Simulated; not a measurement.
Run report: AlRu, single-point calculation

AlRu (16 atoms in the cell), computed with DFT, PBE, plane waves, PAW, no spin polarisation.

The structure derives from an entry of the Crystallography Open Database. Figures and captions count atoms from 1; the log counts them from 0 in places.

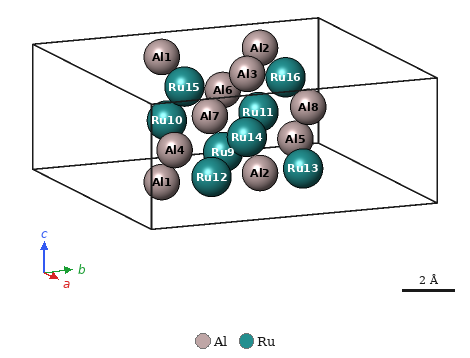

Figure 1. The structure (spheres-only view of the cell of the calculation, with the vacuum cut short, seen slightly off an axis; atoms are numbered from 1 in the order of the input). An atom can appear more than once, as a periodic image.

## Input
```yaml
crystal:
  lattice:
    - [13.9, 0.0, 0.0]
    - [0.0, 13.5, 0.0]
    - [0.0, 0.0, 5.0053746929]
  atoms:
    - { symbol: Al, position: [0.3275376914, 0.3454595631, -0.0282737182] }
    - { symbol: Al, position: [0.3275376914, 0.6545404369, -0.0282737182] }
    - { symbol: Al, position: [0.5874071185, 0.5, -0.0531634778] }
    - { symbol: Al, position: [0.5, 0.3100289123, 0.3333333333] }
    - { symbol: Al, position: [0.5, 0.6899710877, 0.3333333333] }
    - { symbol: Al, position: [0.4125928815, 0.5, 0.7198301445] }
    - { symbol: Al, position: [0.6724623086, 0.3454595631, 0.6949403848] }
    - { symbol: Al, position: [0.6724623086, 0.6545404369, 0.6949403848] }
    - { symbol: Ru, position: [0.4147876454, 0.5, 0.2247803263] }
    - { symbol: Ru, position: [0.3401672341, 0.355963876, 0.468514445] }
    - { symbol: Ru, position: [0.3401672341, 0.644036124, 0.468514445] }
    - { symbol: Ru, position: [0.6598327659, 0.355963876, 0.1981522216] }
    - { symbol: Ru, position: [0.6598327659, 0.644036124, 0.1981522216] }
    - { symbol: Ru, position: [0.5852123546, 0.5, 0.4418863404] }
    - { symbol: Ru, position: [0.5, 0.3410413194, 0.8333333333] }
    - { symbol: Ru, position: [0.5, 0.6589586806, 0.8333333333] }
basis:
  ecutwfc: 420
kpoints:
  mp_grid: { grid: [1, 1, 11] }
hamiltonian:
  xc: pbe
scf:
  occupations: { method: fermi_dirac, width: 0.01 }
output:
  forces: true
  eigenvalues: true
  stress: true
```

Machine: 4 threads of AMD EPYC (Zen 3), 32 GiB of memory available, shared host.

Command:
```bash
dft run input.yaml --threads 4 --pin off --max-ram 11264MiB --backend cpu --events-out ev --progress --plain --runs-dir out
```

## The program's output
```
Engine: dft, x86_64-unknown-linux-gnu
Pseudopotentials: kind: paw
Pseudopotential: Al, paw, valence charge 3, recommended cutoff 420 eV (normal), Al.paw
Pseudopotential: Ru, paw, valence charge 16, recommended cutoff 420 eV (normal), Ru.paw
Functional definition: PBE
  parameter kappa = 0.804
  parameter beta = 0.06672455060314922
  exchange = pbe_x(kappa = kappa, mu = beta*pi^2/3)
  correlation = pbe_c(beta = beta)
Crystal: 16 atoms, lattice volume = 939.259 Å³
Basis set: ecut = 420 eV, 18423 PW (Γ), exchange–correlation on 192×192×72 points (8 copies of the dense FFT grid, shifted against one another)
Bands: 92, of which v1, the nominal top of the filled ones, is band 76 counted from 1 (75 counted from 0)
Symmetry: 4 space group operations
Space group: P2/m (ITA 10), of the structure as read, at distance tolerance 9.8e-5 Å
k-points: 6 of 11
Non-local potential: Al, projectors of the file, l = 0: 2, l = 1: 2, l = 2: 1
Non-local potential: Ru, projectors of the file, l = 0: 3, l = 1: 2, l = 2: 2, l = 3: 1
PAW form: soft (Blöchl's): semilocal exchange-correlation on the pseudo side does not see the compensation charge
PAW one-centre angular grid: Al, 110 points (default); XC on 64 Gauss nodes
PAW one-centre angular grid: Ru, 590 points (default); XC on 64 Gauss nodes
Initial density: superposition of atomic densities (neutral atoms: chi_scale 0, normalization atom), corrected by the library's trained network
Initial wavefunctions: pseudopotential atomic-orbital guess
Functional: x = pbe(κ = 0.804, μ = 0.2195149727645171), c = pbe(β = 0.06672455060314922)
SCF iter   1: F=—  HF=-51320.091632 eV  |F-HF|=—  |Δ(HF+E_count)|=         —  Δρ=6.38e-3  dr2=3.41e-1  ethr=1.77e-3  ⟨swp⟩=9.2  Hψ=2365  notcnv=0  defer=16
preconditioner: auto → LDOS  [insulator: Δε(μ)=0.089 eV  Ē_g=4.029 eV  σ=0.010 eV  W_gap=0.53  n_scr=134 (ndim 8)  ℏωp=11.4 eV  f_vac=0.611  D(μ)=10.27/eV (n_scr^D=38)  ε∞_Penn≈9.0  β→1.0]
SCF iter   2: F=—  HF=-51320.075846 eV  |F-HF|=—  |Δ(HF+E_count)|=   1.58e-2  Δρ=2.56e-3  dr2=3.89e-2  ethr=2.24e-4  ⟨swp⟩=2.0  Hψ=908  notcnv=0  defer=47
SCF iter   3: F=—  HF=-51320.073584 eV  |F-HF|=—  |Δ(HF+E_count)|=   2.26e-3  Δρ=9.64e-4  dr2=1.25e-2  ethr=2.56e-5  ⟨swp⟩=3.0  Hψ=1124  notcnv=0  defer=23
automatic band count: iteration 3 solves 88 bands in place of 92: the levels show a gap, and the empty bands left out lie too high to hold charge; the band table lists the bands solved (type scf.n_extra_bands for more)
SCF iter   4: F=—  HF=-51320.071436 eV  |F-HF|=—  |Δ(HF+E_count)|=   2.15e-3  Δρ=3.27e-4  dr2=1.64e-3  ethr=8.22e-6  ⟨swp⟩=2.8  Hψ=1105  notcnv=0  defer=23
SCF iter   5: F=—  HF=-51320.071325 eV  |F-HF|=—  |Δ(HF+E_count)|=   1.11e-4  Δρ=8.83e-5  dr2=7.87e-5  ethr=1.08e-6  ⟨swp⟩=2.5  Hψ=862  notcnv=0  defer=23
SCF iter   6: F=—  HF=-51320.071970 eV  |F-HF|=—  |Δ(HF+E_count)|=   6.45e-4  Δρ=3.00e-5  dr2=1.22e-5  ethr=5.18e-8  ⟨swp⟩=2.3  Hψ=818  notcnv=0  defer=23
SCF iter   7: F=—  HF=-51320.071975 eV  |F-HF|=—  |Δ(HF+E_count)|=   4.73e-6  Δρ=5.80e-6  dr2=2.97e-7  ethr=8.03e-9  ⟨swp⟩=2.0  Hψ=714  notcnv=0  defer=23
SCF iter   8: F=-51320.071975 eV  HF=-51320.071975 eV  |F-HF|=3.69e-9  |Δ(HF+E_count)|=   2.03e-7  Δρ=2.09e-6  dr2=5.71e-8  ethr=6.58e-11  ⟨swp⟩=13.7  Hψ=2613  notcnv=0
SCF 1 converged in 8 iterations: F = -51320.071975 eV  dr2 = 5.71e-8
  greatest PAW one-centre occupation: 0.999 electrons in one spin orbital (limit 2), on the Ru atom at site 12 (counted from 0), in its partial waves of l = 0
SCF converged after 8 iterations
Free energy (F): -51320.071975 eV
Harris-Foulkes:  -51320.071975 eV  (|F-HF|=3.69e-9)
Internal energy: -51320.068200 eV  (E = F + TS)
E sigma→0 (E₀):  -51320.070088 eV
Entropy (-TS):   -0.003775 eV (-0.236 meV/atom)
Fermi energy:    0.419706 eV
--- Per-component energies (eV) ---
  E_band       = -3331.340303
  E_kinetic    = 4315.111650
  E_local      = -68027.359744  (includes V_loc(G=0)·N_el)
  E_nonlocal   = 2853.504938
  E_hartree    = 30738.968331
  E_xc         = -1831.274657
  E_vxc        = -2129.014388  (∫ρ·V_xc dr)
  E_paw        = -31437.313907  (= ΣΔE_a)
  E_vpaw       = -1821.491599  (= ΣTr[D̂ρ^β])
  E_aug_tail   = -0.001433  (compensation charges beyond the density's cutoff)
  E_ewald      = 12068.296622
  E_smearing   = -0.003775  (= −TS)
  E_closure    = 0.000000  (closes the sum)
  Σ components = -51320.071975   (vs F -51320.071975, Δ=0.00e0)
--- Forces (eV/Å), atoms counted from 1 ---
  atom   1  Al    -0.00131361     0.00063887    -0.00002871
  atom   2  Al    -0.00131361    -0.00063887    -0.00002871
  atom   3  Al     0.00070270     0.00000000     0.00286056
  atom   4  Al     0.00000000    -0.00112638     0.00000000
  atom   5  Al     0.00000000     0.00112638     0.00000000
  atom   6  Al    -0.00070270     0.00000000    -0.00286056
  atom   7  Al     0.00131361     0.00063887     0.00002871
  atom   8  Al     0.00131361    -0.00063887     0.00002871
  atom   9  Ru     0.01084130     0.00000000     0.01888589
  atom  10  Ru    -0.00531673    -0.00001485    -0.00455853
  atom  11  Ru    -0.00531673     0.00001485    -0.00455853
  atom  12  Ru     0.00531673    -0.00001485     0.00455853
  atom  13  Ru     0.00531673     0.00001485     0.00455853
  atom  14  Ru    -0.01084130     0.00000000    -0.01888589
  atom  15  Ru     0.00000000     0.00214228    -0.00000000
  atom  16  Ru     0.00000000    -0.00214228    -0.00000000
  max |Σ_I F_I| component: 1.73e-18 eV/Å
--- Stress (GPa, compression-positive) ---
       -0.002005       0.000000       0.000328
        0.000000      -0.005851       0.000000
        0.000328       0.000000       0.006456
  P = ⅓ Tr σ = -0.0005 GPa (-0.005 kbar)
--- Band table (eV; the first three rows and the last of 6) ---
  k-point 0: bands = ["-72.1815", "-72.1398", "-71.3336", "-71.3334", "-71.3005", "-71.2982", "-71.2982", "-71.2962", "-42.3800", "-42.3427", "-42.3025", "-42.2522", "-42.2119", "-41.9391", "-41.5409", "-41.5408", "-41.4258", "-41.4171", "-41.4004", "-41.4002", "-41.3882", "-41.3823", "-41.3571", "-41.3552", "-41.3293", "-41.3281", "-41.2906", "-41.2895", "-41.2577", "-41.2568", "-41.2560", "-41.2547", "-8.0068", "-6.4476", "-6.4051", "-5.5782", "-5.1585", "-4.9690", "-4.6773", "-4.6273", "-3.2270", "-2.9929", "-2.9760", "-2.8274", "-2.6584", "-2.6401", "-2.5091", "-2.3419", "-2.0978", "-2.0534", "-1.9985", "-1.9692", "-1.7913", "-1.7802", "-1.4635", "-1.2760", "-1.2394", "-1.1527", "-1.1331", "-1.0748", "-0.9922", "-0.9108", "-0.8921", "-0.6659", "-0.6417", "-0.6315", "-0.5425", "-0.4339", "-0.3248", "-0.1230", "-0.1152", "-0.0082", "0.0850", "0.1029", "0.3130", "0.3404", "0.3535", "0.5721", "0.6027", "0.8589", "1.0424", "1.0587", "1.2059", "1.3655", "1.5394", "1.7011", "2.1530", "2.3048"]
  k-point 1: bands = ["-72.1815", "-72.1398", "-71.3336", "-71.3334", "-71.3005", "-71.2982", "-71.2982", "-71.2962", "-42.3800", "-42.3427", "-42.3026", "-42.2524", "-42.2119", "-41.9391", "-41.5409", "-41.5408", "-41.4255", "-41.4172", "-41.4013", "-41.4004", "-41.3870", "-41.3828", "-41.3571", "-41.3552", "-41.3292", "-41.3283", "-41.2907", "-41.2896", "-41.2577", "-41.2568", "-41.2560", "-41.2547", "-7.9530", "-6.3982", "-6.3552", "-5.5496", "-5.1116", "-4.9400", "-4.6978", "-4.5744", "-3.2513", "-3.0783", "-2.9790", "-2.8761", "-2.6724", "-2.6675", "-2.6034", "-2.3457", "-2.0839", "-2.0556", "-2.0414", "-1.9970", "-1.7943", "-1.7721", "-1.4607", "-1.3924", "-1.3546", "-1.3016", "-1.1215", "-1.0618", "-0.9429", "-0.9338", "-0.8321", "-0.6724", "-0.6619", "-0.5843", "-0.4479", "-0.4071", "-0.4000", "-0.2255", "-0.1479", "0.0611", "0.0926", "0.1262", "0.1953", "0.2893", "0.3345", "0.3915", "0.6271", "0.8392", "1.0814", "1.1449", "1.2546", "1.3388", "1.4624", "1.9535", "2.1764", "2.1961"]
  k-point 2: bands = ["-72.1815", "-72.1398", "-71.3336", "-71.3334", "-71.3005", "-71.2982", "-71.2982", "-71.2961", "-42.3802", "-42.3426", "-42.3027", "-42.2529", "-42.2121", "-41.9391", "-41.5412", "-41.5410", "-41.4246", "-41.4172", "-41.4036", "-41.4004", "-41.3843", "-41.3841", "-41.3570", "-41.3551", "-41.3289", "-41.3289", "-41.2910", "-41.2899", "-41.2577", "-41.2568", "-41.2559", "-41.2548", "-7.7946", "-6.2542", "-6.2086", "-5.4838", "-4.9764", "-4.8651", "-4.7354", "-4.4576", "-3.3201", "-3.2632", "-3.0435", "-2.9809", "-2.7843", "-2.7281", "-2.6840", "-2.3790", "-2.2333", "-2.1592", "-2.0486", "-2.0108", "-1.8516", "-1.7579", "-1.6133", "-1.5750", "-1.5153", "-1.4318", "-1.1676", "-1.1284", "-0.9042", "-0.8806", "-0.8266", "-0.8055", "-0.7576", "-0.6462", "-0.5081", "-0.3486", "-0.3192", "-0.1714", "-0.1658", "-0.0494", "-0.0315", "0.0670", "0.0699", "0.2577", "0.4164", "0.5365", "0.6433", "0.7692", "1.1082", "1.1937", "1.2854", "1.3303", "1.7257", "1.9862", "2.1421", "2.4725"]
  k-point 5: bands = ["-72.1814", "-72.1398", "-71.3335", "-71.3335", "-71.3005", "-71.2983", "-71.2982", "-71.2959", "-42.3805", "-42.3425", "-42.3030", "-42.2545", "-42.2125", "-41.9394", "-41.5420", "-41.5415", "-41.4213", "-41.4176", "-41.4083", "-41.4005", "-41.3885", "-41.3784", "-41.3566", "-41.3547", "-41.3309", "-41.3283", "-41.2920", "-41.2909", "-41.2578", "-41.2568", "-41.2559", "-41.2549", "-6.9270", "-5.9573", "-5.4940", "-5.3685", "-4.9682", "-4.7209", "-4.3737", "-3.9786", "-3.7919", "-3.6669", "-3.4528", "-3.0524", "-2.9143", "-2.8931", "-2.8291", "-2.6519", "-2.4916", "-2.4906", "-2.3950", "-2.3730", "-2.2363", "-2.1668", "-2.0916", "-1.9897", "-1.9804", "-1.8431", "-1.7448", "-1.3066", "-1.1861", "-1.0838", "-0.9182", "-0.7712", "-0.7622", "-0.6990", "-0.6016", "-0.5005", "-0.3110", "-0.2388", "-0.1819", "-0.0678", "-0.0060", "0.3207", "0.5002", "0.6101", "0.6157", "0.7411", "0.8427", "0.9972", "1.1584", "1.2256", "1.6700", "1.9183", "2.1560", "2.2945", "2.5261", "2.7501"]
```

## Key numbers

- outcome: converged
- electrons treated: 152
- free energy: −51320.0720 eV
- Fermi energy: 0.420 eV
- gap on the k-point mesh: none (metallic)
- largest force (length of the vector): 0.022 eV/Å
- wall time: 8.2 s (CPU time 32 s)
- peak memory: 2.3 GiB

Settings chosen away from the usual ones: scf.occupations.method set to fermi_dirac (from gaussian); scf.occupations.width set to 0.01 (from 0.05).
